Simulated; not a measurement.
# MnHO₂: which moments are parallel?

MnHO₂ in the monoclinic space group Cm. Collinear spins, LDA+U. Red arrows stand for moments up, blue ones for moments down; the arrows' direction in space is only a way to draw them. Other atoms are drawn small. Thin lines mark a cell that repeats in the calculation.

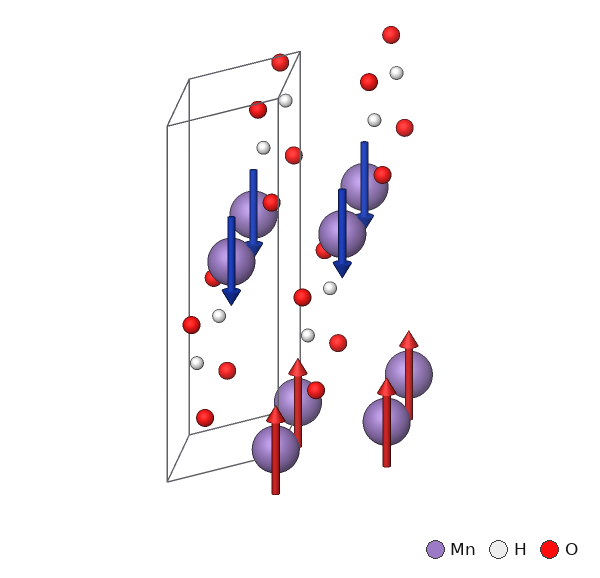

The Mn atoms carry 3.32 μB each, as the program attributes them to the atoms. Counted once each, as many moments point up as down, so the order is antiferromagnetic; the picture shows some atoms more than once. Seen from any one Mn atom, both Mn at 2.89 Å are parallel; all four Mn at 3.18 Å are parallel; both Mn at 4.75 Å are antiparallel. Whether this order is the lowest in energy takes runs of other orders to tell.

Measured cost: 38 s on 2 threads of Arm Neoverse V2, shared host (SCF, LDA+U, spin-polarised, MnHO2, 8 atoms, k-mesh 10×10×3, cutoff 420 eV).
